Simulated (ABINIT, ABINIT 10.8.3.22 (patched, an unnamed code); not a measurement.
## A GW chain in ABINIT: KF (Pm-3m)

Aim: the G0W0 gap of KF (Pm-3m) on LDA, step by step.

Calculated with ABINIT 10.8.3.22 (patched build); LDA and many-body steps on it, plane waves.

### 1. The starting structure

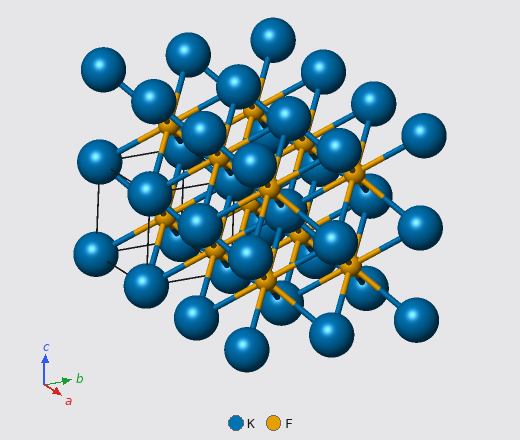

The starting structure, seen slightly off an axis (potassium blue, fluorine orange). 3×2×2 cells are drawn. Some periodic images of atoms are drawn too.

The cell and positions are those that the Materials Project relaxed with its own functionals (PBE, PBE+U or r2SCAN), kept fixed. This is not the form that KF usually takes at ambient conditions.

### 2. Ground state

This step: ABINIT 10.8.3.22 (patched build); DFT, LDA, plane waves, norm-conserving pseudopotentials.

The ground-state density comes first.

run.abi reads:

```
acell 3*1.0 Angstrom
rprim 
  3.258955000000 0.000000000000 0.000000000000
  0.000000000000 3.258955000000 0.000000000000
  0.000000000000 0.000000000000 3.258955000000
ntypat 2
znucl 19 9
natom 2
typat 1 2
xred 
  0.000000000000 0.000000000000 0.000000000000
  0.500000000000 0.500000000000 0.500000000000
pp_dirpath "pseudos"
pseudos "K.upf, F.upf"
ecut 36
ngkpt 6 6 6
nshiftk 1
shiftk 0 0 0
kptopt 1
chksymbreak 0
nband 13
occopt 1
tolvrs 1e-10
nstep 60
prtwf 0
optforces 0
optstress 0
indata_prefix "in"
outdata_prefix "out"
tmpdata_prefix "tmp"
```

On the command line:

```sh
abinit run.abi > log
```

Numbers of over 12 decimals in the logs are rounded to 6 here.

What it wrote:

```text
.Version 10.8.3.22 of ABINIT. v10.8.2 released Aug 2026.

 Symmetries : space group Pm -3 m (#221); Bravais cP (primitive cubic)
================================================================================
 Values of the parameters that define the memory need of the present run
     intxc =       0    ionmov =       0      iscf =       7    lmnmax =       6
     lnmax =       6     mgfft =      36  mpssoang =       3    mqgrid =    3001
     natom =       2  nloc_mem =       1    nspden =       1   nspinor =       1
    nsppol =       1      nsym =      48    n1xccc =    2501    ntypat =       2
    occopt =       1   xclevel =       1
-    mband =          13        mffmem =           1         mkmem =          20
       mpw =        2428          nfft =       46656          nkpt =          20
================================================================================
  Rough estimation (10% accuracy) of disk space for files :
================================================================================

--------------------------------------------------------------------------------
------------- Echo of variables that govern the present computation ------------
--------------------------------------------------------------------------------
 -outvars: echo values of preprocessed input variables --------
            acell      1.8897261259E+00  1.8897261259E+00  1.8897261259E+00 Bohr

      chksymbreak           0
             ecut      3.60000000E+01 Hartree
-          fftalg         112

              ixc       -1012
              kpt      0.00000000E+00  0.00000000E+00  0.00000000E+00
                       1.66666667E-01  0.00000000E+00  0.00000000E+00
                       3.33333333E-01  0.00000000E+00  0.00000000E+00
                       5.00000000E-01  0.00000000E+00  0.00000000E+00
                       1.66666667E-01  1.66666667E-01  0.00000000E+00
                       3.33333333E-01  1.66666667E-01  0.00000000E+00
                       5.00000000E-01  1.66666667E-01  0.00000000E+00
                       3.33333333E-01  3.33333333E-01  0.00000000E+00
                       5.00000000E-01  3.33333333E-01  0.00000000E+00
   [... 9 further rows ...]
                       5.00000000E-01  5.00000000E-01  3.33333333E-01
                       5.00000000E-01  5.00000000E-01  5.00000000E-01
         kptrlatt        6    0    0      0    6    0      0    0    6
          kptrlen      3.69511944E+01
P           mkmem          20
            natom           2
            nband          13
            ngfft          36      36      36
             nkpt          20
            nstep          60
             nsym          48
           ntypat           2
              occ      2.000000  2.000000  2.000000  2.000000  2.000000  2.000000
                       2.000000  2.000000  0.000000  0.000000  0.000000  0.000000
                       0.000000
        optforces           0
        optstress           0
            prtwf           0
            rprim      3.2589550000E+00  0.0000000000E+00  0.0000000000E+00
[...]
spgroup         221

           tolvrs      1.00000000E-10

             xred      0.0000000000E+00  0.0000000000E+00  0.0000000000E+00
[...]
znucl       19.00000    9.00000

================================================================================

 chkinp: Checking input parameters for consistency.

================================================================================
== DATASET  1 ==================================================================
-   mpi_nproc: 1, omp_nthreads: -1 (-1 if OMP is not activated)

--- !DatasetInfo
iteration_state: {dtset: 1, }
dimensions: {natom: 2, nkpt: 20, mband: 13, nsppol: 1, nspinor: 1, nspden: 1, mpw: 2428, }
cutoff_energies: {ecut:  36.0, pawecutdg:  -1.0, }
electrons: {nelect:   1.60000000E+01, charge:   0.00000000E+00, occopt:   1.00000000E+00, tsmear:   1.00000000E-02, }

 Real(R)+Recip(G) space primitive vectors, cartesian coordinates (Bohr,Bohr^-1):
 R(1)=  6.1585324  0.0000000  0.0000000  G(1)=  0.1623763  0.0000000  0.0000000
 R(2)=  0.0000000  6.1585324  0.0000000  G(2)=  0.0000000  0.1623763  0.0000000
 R(3)=  0.0000000  0.0000000  6.1585324  G(3)=  0.0000000  0.0000000  0.1623763
 Unit cell volume ucvol=  2.3357787E+02 bohr^3
 Angles (23,13,12)=  9.00000000E+01  9.00000000E+01  9.00000000E+01 degrees

 getcut: wavevector=  0.0000  0.0000  0.0000  ngfft=  36  36  36
         ecut(hartree)=     36.000   => boxcut(ratio)=   2.16426

--- Pseudopotential description ------------------------------------------------
- K Generated using ONCVPSP code by D. R. Hamann
- 19.00000   9.00000  180309                  znucl, zion, pspdat
12 -1012 2 -1 2170                            pspcod,pspxc,lmax,lloc,mmax
     nproj     2     2     2
  pspatm : epsatm=    8.21740868
         --- l  ekb(1:nproj) -->
[...]
pspatm: atomic psp has been read  and splines computed

- F Generated using ONCVPSP code by D. R. Hamann
-  9.00000   7.00000  201202                  znucl, zion, pspdat
12 -1012 2 -1 824                             pspcod,pspxc,lmax,lloc,mmax
     nproj     2     2     1
  pspatm : epsatm=    4.94580260
         --- l  ekb(1:nproj) -->
[...]
1   -4.029087   -1.312559
             2   -2.364936
 pspatm: atomic psp has been read  and splines computed

   2.10611380E+02                                ecore*ucvol(ha*bohr**3)
--------------------------------------------------------------------------------

_setup2: Arith. and geom. avg. npw (full set) are    2412.125    2412.101

================================================================================

--- !BeginCycle
iteration_state: {dtset: 1, }
solver: {iscf: 7, nstep: 60, nline: 4, wfoptalg: 0, }
tolerances: {tolvrs: 1.00E-10, }

     iter   Etot(hartree)      deltaE(h)  residm     vres2
 ETOT  1  -54.510772180471    -5.451E+01 6.656E-02 3.481E+02
 ETOT  2  -54.499119084393     1.165E-02 1.102E-02 2.834E+02
 ETOT  3  -54.601840114980    -1.027E-01 3.822E-03 2.450E+01
 ETOT  4  -54.608085040051    -6.245E-03 7.468E-04 7.691E-02
 ETOT  5  -54.608094321270    -9.281E-06 6.770E-04 1.259E-02
 ETOT  6  -54.608097694257    -3.373E-06 3.981E-04 6.886E-04
 ETOT  7  -54.608097838667    -1.444E-07 2.994E-04 7.391E-07
 ETOT  8  -54.608097838743    -7.528E-11 3.553E-04 1.361E-07
 ETOT  9  -54.608097838766    -2.320E-11 2.493E-04 5.887E-11

 At SCF step    9       vres2   =  5.89E-11 < tolvrs=  1.00E-10 =>converged.

--- !ResultsGS
iteration_state: {dtset: 1, }
comment   : Summary of ground state results
lattice_vectors:
- [  6.1585324,   0.0000000,   0.0000000, ]
- [  0.0000000,   6.1585324,   0.0000000, ]
- [  0.0000000,   0.0000000,   6.1585324, ]
lattice_lengths: [   6.15853,    6.15853,    6.15853, ]
lattice_angles: [ 90.000,  90.000,  90.000, ] # degrees, (23, 13, 12)
lattice_volume:   2.3357787E+02
convergence: {deltae: -2.320E-11, res2:  5.887E-11, residm:  2.493E-04, diffor:  0.000E+00, }
etotal    :  -5.46080978E+01
entropy   :   0.00000000E+00
fermie    :   2.82244235E-02
cartesian_stress_tensor: null
pressure_GPa: null
xred      :
- [  0.0000E+00,   0.0000E+00,   0.0000E+00,  K]
- [  5.0000E-01,   5.0000E-01,   5.0000E-01,  F]
cartesian_forces: null
force_length_stats: {min: null, max: null, mean: null, }

 Integrated electronic density in atomic spheres:
 ------------------------------------------------
 Atom  Sphere_radius  Integrated_density
    1        2.00000          6.90430013
    2        2.00000          6.95974109
================================================================================

 ----iterations are completed or convergence reached----

 Mean square residual over all n,k,spin=   23.438E-07; max=  24.930E-05
 reduced coordinates (array xred) for    2 atoms
       0.000000000000      0.000000000000      0.000000000000
       0.500000000000      0.500000000000      0.500000000000
 rms dE/dt=  0.0000E+00; max dE/dt=  0.0000E+00; dE/dt below (all hartree)
    1       0.000000000000      0.000000000000      0.000000000000
    2       0.000000000000      0.000000000000      0.000000000000

 cartesian coordinates (angstrom) at end:
    1      0.000000     0.000000     0.000000
    2      1.629477     1.629477     1.629477
 length scales=  1.889726125908  1.889726125908  1.889726125908 bohr
              =  1.000000000000  1.000000000000  1.000000000000 angstroms
 prteigrs : about to open file out_EIG
 Fermi (or HOMO) energy (hartree) =   0.02822   Average Vxc (hartree)=  -0.36138
 Eigenvalues (hartree) for nkpt=  20  k points:
 kpt#   1, nband= 13, wtk=  0.00463, kpt=  0.0000  0.0000  0.0000 (reduced coord)
  -0.94696   -0.64940   -0.32977   -0.32977   -0.32977    0.02636    0.02636    0.02636
   0.24640    0.32642    0.32642    0.53178    0.53178
 prteigrs : prtvol=0 or 1, do not print more k-points.

--- !EnergyTerms
iteration_state     : {dtset: 1, }
comment             : Components of total free energy in Hartree
kinetic             :  2.63630953991869E+01
hartree             :  1.25953565319093E+01
xc                  : -1.16513287972713E+01
Ewald energy        : -3.81497224929785E+01
psp_core            :  9.01675234482458E-01
local_psp           : -4.62704275724912E+01
non_local_psp       :  1.60325385839651E+00
total_energy        : -5.46080978387658E+01
total_energy_eV     : -1.48596204244898E+03
band_energy         : -5.16768754494044E+00

== END DATASET(S) ==============================================================
================================================================================

 -outvars: echo values of variables after computation  --------
           etotal     -5.4608097839E+01
            nband          13
             nkpt          20
          spgroup         221
 [... the other variables as echoed above ...]

 Calculation completed.
```

Elapsed: 12 s, on 1 MPI rank of Arm Neoverse V2, shared host; peak memory 0.07 GiB.

Numbers from this step:

* total energy: -1485.9620 eV
* gap: 5.937 eV
* k of the valence top: 0.5, 0.5, 0
* k of the conduction bottom: 0, 0, 0
* least direct gap: 5.988 eV

The gap is indirect, with the least direct gap 0.05 eV higher.

### 3. Bands along the symmetry lines

Levels along a band path, at the cheap level, show where the edges lie and whether the meshes to come will hold them.

run.abi reads:

```
acell 3*1.0 Angstrom
rprim 
  3.258955000000 0.000000000000 0.000000000000
  0.000000000000 3.258955000000 0.000000000000
  0.000000000000 0.000000000000 3.258955000000
ntypat 2
znucl 19 9
natom 2
typat 1 2
xred 
  0.000000000000 0.000000000000 0.000000000000
  0.500000000000 0.500000000000 0.500000000000
pp_dirpath "pseudos"
pseudos "K.upf, F.upf"
ecut 36
iscf -2
irdden 1
kptopt 0
nkpt 50
kpt 
  0.00000000 0.00000000 0.00000000
  0.00000000 0.06250000 0.00000000
  0.00000000 0.12500000 0.00000000
  0.00000000 0.18750000 0.00000000
  0.00000000 0.25000000 0.00000000
  0.00000000 0.31250000 0.00000000
  0.00000000 0.37500000 0.00000000
  0.00000000 0.43750000 0.00000000
  0.00000000 0.50000000 0.00000000
  0.06250000 0.50000000 0.00000000
  0.12500000 0.50000000 0.00000000
  0.18750000 0.50000000 0.00000000
  0.25000000 0.50000000 0.00000000
  0.31250000 0.50000000 0.00000000
  0.37500000 0.50000000 0.00000000
  0.43750000 0.50000000 0.00000000
  0.50000000 0.50000000 0.00000000
  0.43750000 0.43750000 0.00000000
  0.37500000 0.37500000 0.00000000
  0.31250000 0.31250000 0.00000000
  0.25000000 0.25000000 0.00000000
  0.18750000 0.18750000 0.00000000
  0.12500000 0.12500000 0.00000000
  0.06250000 0.06250000 0.00000000
  0.00000000 0.00000000 0.00000000
  0.06250000 0.06250000 0.06250000
  0.12500000 0.12500000 0.12500000
  0.18750000 0.18750000 0.18750000
  0.25000000 0.25000000 0.25000000
  0.31250000 0.31250000 0.31250000
  0.37500000 0.37500000 0.37500000
  0.43750000 0.43750000 0.43750000
  0.50000000 0.50000000 0.50000000
  0.43750000 0.50000000 0.43750000
  0.37500000 0.50000000 0.37500000
  0.31250000 0.50000000 0.31250000
  0.25000000 0.50000000 0.25000000
  0.18750000 0.50000000 0.18750000
  0.12500000 0.50000000 0.12500000
  0.06250000 0.50000000 0.06250000
  0.00000000 0.50000000 0.00000000
  0.50000000 0.50000000 0.50000000
  0.50000000 0.50000000 0.43750000
  0.50000000 0.50000000 0.37500000
  0.50000000 0.50000000 0.31250000
  0.50000000 0.50000000 0.25000000
  0.50000000 0.50000000 0.18750000
  0.50000000 0.50000000 0.12500000
  0.50000000 0.50000000 0.06250000
  0.50000000 0.50000000 0.00000000
istwfk *1
nband 15
nbdbuf 2
tolwfr 1e-08
nstep 40
prtwf 0
prtvol 0
indata_prefix "in"
outdata_prefix "out"
tmpdata_prefix "tmp"
```

On the command line:

```sh
abinit run.abi > log
```

What it wrote:

```text
.Version 10.8.3.22 of ABINIT. v10.8.2 released Aug 2026.

 Symmetries : space group Pm -3 m (#221); Bravais cP (primitive cubic)
[... echo of the input left out ...]
== DATASET  1 ==================================================================
-   mpi_nproc: 1, omp_nthreads: -1 (-1 if OMP is not activated)

--- !DatasetInfo
iteration_state: {dtset: 1, }
dimensions: {natom: 2, nkpt: 50, mband: 15, nsppol: 1, nspinor: 1, nspden: 1, mpw: 2469, }
cutoff_energies: {ecut:  36.0, pawecutdg:  -1.0, }
electrons: {nelect:   1.60000000E+01, charge:   0.00000000E+00, occopt:   1.00000000E+00, tsmear:   1.00000000E-02, }

 Real(R)+Recip(G) space primitive vectors, cartesian coordinates (Bohr,Bohr^-1):
 R(1)=  6.1585324  0.0000000  0.0000000  G(1)=  0.1623763  0.0000000  0.0000000
 R(2)=  0.0000000  6.1585324  0.0000000  G(2)=  0.0000000  0.1623763  0.0000000
 R(3)=  0.0000000  0.0000000  6.1585324  G(3)=  0.0000000  0.0000000  0.1623763
 Unit cell volume ucvol=  2.3357787E+02 bohr^3
 Angles (23,13,12)=  9.00000000E+01  9.00000000E+01  9.00000000E+01 degrees

 getcut: wavevector=  0.0000  0.0000  0.0000  ngfft=  36  36  36
         ecut(hartree)=     36.000   => boxcut(ratio)=   2.16426

--- Pseudopotential description ------------------------------------------------
- K Generated using ONCVPSP code by D. R. Hamann
- 19.00000   9.00000  180309                  znucl, zion, pspdat
12 -1012 2 -1 2170                            pspcod,pspxc,lmax,lloc,mmax
     nproj     2     2     2
  pspatm : epsatm=    8.21740868
         --- l  ekb(1:nproj) -->
             0   10.940065    0.829722
             1    4.437415    0.568178
             2   -3.386874   -1.066382
 pspatm: atomic psp has been read  and splines computed

- F Generated using ONCVPSP code by D. R. Hamann
-  9.00000   7.00000  201202                  znucl, zion, pspdat
12 -1012 2 -1 824                             pspcod,pspxc,lmax,lloc,mmax
     nproj     2     2     1
  pspatm : epsatm=    4.94580260
         --- l  ekb(1:nproj) -->
[...]
2   -2.364936
 pspatm: atomic psp has been read  and splines computed

--------------------------------------------------------------------------------

================================================================================
 prteigrs : about to open file out_EIG
 Non-SCF case, kpt    1 (  0.00000  0.00000  0.00000), residuals and eigenvalues=
  3.00E-09  3.39E-09  3.11E-09  5.07E-09  6.63E-09  3.56E-09  3.82E-09  8.62E-09
  8.69E-09  3.30E-09  8.30E-09  5.03E-09  5.12E-09  3.55E-09  1.34E-04
 -9.4696E-01 -6.4940E-01 -3.2977E-01 -3.2977E-01 -3.2977E-01  2.6363E-02
  2.6363E-02  2.6363E-02  2.4640E-01  3.2642E-01  3.2642E-01  5.3178E-01
[...]
Non-SCF case, kpt    2 (  0.00000  0.06250  0.00000), residuals and eigenvalues=
  5.17E-09  4.69E-09  4.66E-09  2.40E-09  3.44E-09  7.17E-09  2.98E-09  4.47E-09
[...]
5.23E-09  6.18E-09  1.72E-09  3.30E-09  5.07E-09  7.80E-09  5.59E-09  5.64E-09
  7.75E-09  4.18E-09  3.50E-09  3.08E-09  3.11E-09  7.01E-09  2.73E-04
[...]
Non-SCF case, kpt   49 (  0.50000  0.50000  0.06250), residuals and eigenvalues=
[...]
Non-SCF case, kpt   50 (  0.50000  0.50000  0.00000), residuals and eigenvalues=
[...]
-9.3794E-01 -6.4594E-01 -3.5989E-01 -3.5989E-01 -3.2227E-01  5.3615E-03
  5.3615E-03  2.8224E-02  3.3296E-01  3.5008E-01  4.6014E-01  4.6014E-01
[...]
--- !ResultsGS
iteration_state: {dtset: 1, }
comment   : Summary of ground state results
lattice_vectors:
- [  6.1585324,   0.0000000,   0.0000000, ]
- [  0.0000000,   6.1585324,   0.0000000, ]
- [  0.0000000,   0.0000000,   6.1585324, ]
lattice_lengths: [   6.15853,    6.15853,    6.15853, ]
lattice_angles: [ 90.000,  90.000,  90.000, ] # degrees, (23, 13, 12)
lattice_volume:   2.3357787E+02
convergence: {deltae:  0.000E+00, res2:  0.000E+00, residm:  9.968E-09, diffor:  0.000E+00, }
etotal    :  -5.46080978E+01
entropy   :   0.00000000E+00
fermie    :   2.82244235E-02
cartesian_stress_tensor: null
pressure_GPa: null
xred      :
- [  0.0000E+00,   0.0000E+00,   0.0000E+00,  K]
- [  5.0000E-01,   5.0000E-01,   5.0000E-01,  F]
cartesian_forces: null
force_length_stats: {min: null, max: null, mean: null, }

 Integrated electronic density in atomic spheres:
 ------------------------------------------------
 Atom  Sphere_radius  Integrated_density
[...]
================================================================================

 ----iterations are completed or convergence reached----

 Mean square residual over all n,k,spin=   51.771E-10; max=  99.685E-10
 reduced coordinates (array xred) for    2 atoms
       0.000000000000      0.000000000000      0.000000000000
       0.500000000000      0.500000000000      0.500000000000

 cartesian coordinates (angstrom) at end:
    1      0.000000     0.000000     0.000000
    2      1.629477     1.629477     1.629477
 length scales=  1.889726125908  1.889726125908  1.889726125908 bohr
              =  1.000000000000  1.000000000000  1.000000000000 angstroms
 prteigrs : about to open file out_EIG
 Eigenvalues (hartree) for nkpt=  50  k points:
 kpt#   1, nband= 15, wtk=  1.00000, kpt=  0.0000  0.0000  0.0000 (reduced coord)
[...]
kpt#   2, nband= 15, wtk=  1.00000, kpt=  0.0000  0.0625  0.0000 (reduced coord)
[...]
kpt#   3, nband= 15, wtk=  1.00000, kpt=  0.0000  0.1250  0.0000 (reduced coord)
[...]
kpt#  49, nband= 15, wtk=  1.00000, kpt=  0.5000  0.5000  0.0625 (reduced coord)
  -0.93780   -0.64583   -0.35960   -0.35960   -0.32349    0.00475    0.00475    0.02648
   0.33582    0.35494    0.45649    0.45649    0.53997    0.53997    0.58572
 kpt#  50, nband= 15, wtk=  1.00000, kpt=  0.5000  0.5000  0.0000 (reduced coord)
  -0.93794   -0.64594   -0.35989   -0.35989   -0.32227    0.00536    0.00536    0.02822
   0.33296    0.35008    0.46014    0.46014    0.53702    0.53702    0.58551

== END DATASET(S) ==============================================================
================================================================================

 -outvars: echo values of variables after computation  --------
            nband          15
             nkpt          50
          spgroup         221
 [... the other variables as echoed above ...]

 Calculation completed.
```

The job ended after 18 s (1 MPI rank; peak memory 0.08 GiB).

Numbers from this step:

```
gap                        : 5.937 eV
k of the valence top       : 0.5, 0.5, 0
k of the conduction bottom : 0, 0, 0
least direct gap           : 5.988 eV
```

The gap is 5.937 eV, as in the run before at this level.

The electronic bands at the labelled points (eV, zero at the top of the highest filled band; v1 is the highest filled band, c1 the lowest empty one):

```tsv
point	v4	v3	v2	v1	c1	c2	c3	c4
Γ	-9.74	-0.05	-0.05	-0.05	5.94	8.11	8.11	13.70
X	-9.62	-1.27	-0.17	-0.17	9.11	9.15	10.56	12.30
M	-9.54	-0.62	-0.62	0.00	8.29	8.76	11.75	11.75
Γ	-9.74	-0.05	-0.05	-0.05	5.94	8.11	8.11	13.70
R	-10.35	-1.07	-1.07	-1.07	10.28	10.28	10.28	14.77
X	-9.62	-1.27	-0.17	-0.17	9.11	9.15	10.56	12.30
jump to R	-10.35	-1.07	-1.07	-1.07	10.28	10.28	10.28	14.77
M	-9.54	-0.62	-0.62	0.00	8.29	8.76	11.75	11.75
```

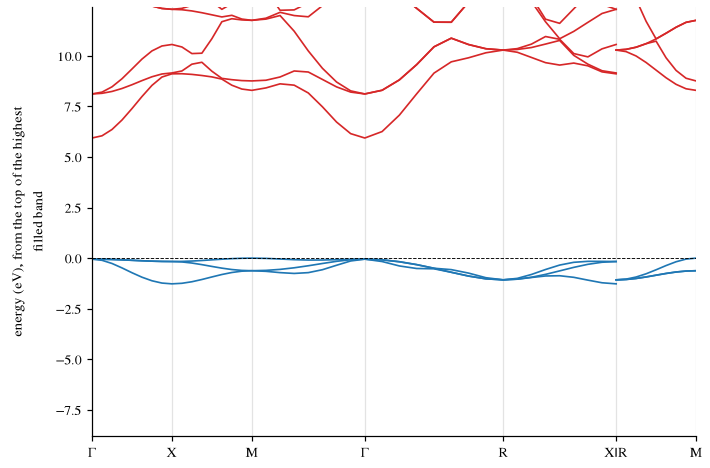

Electronic bands along the path; lines of filled and empty bands in two colours.

[end of part 1 of 2]

[Paths, hosts, dates, memory and timing lines, banners, echoed tables and standing remarks are left out of the program output.]

[Logs are printed without paths, hosts, clocks, repeated set-up lines and the standing remarks that a program may print on its own settings, such as how far it seeks lower states.]

[Runs of the session that timed out or met a known fault of the program may be left out.]

[Hosts, paths, dates, database ids (printed as entryN), source tags and the programs' standing remarks are cut or masked in the printed files.]

[G0W0 gaps are taken among the corrected bands and points alone; a level outside them can change the order at an edge.]

[Where the unnamed code stands beside ABINIT at settings called matched, ABINIT's density can come from a denser mesh and the files from another edition; pairs whose starting gaps differed by over 0.03 eV were left out, so agreement reads better than it is.]
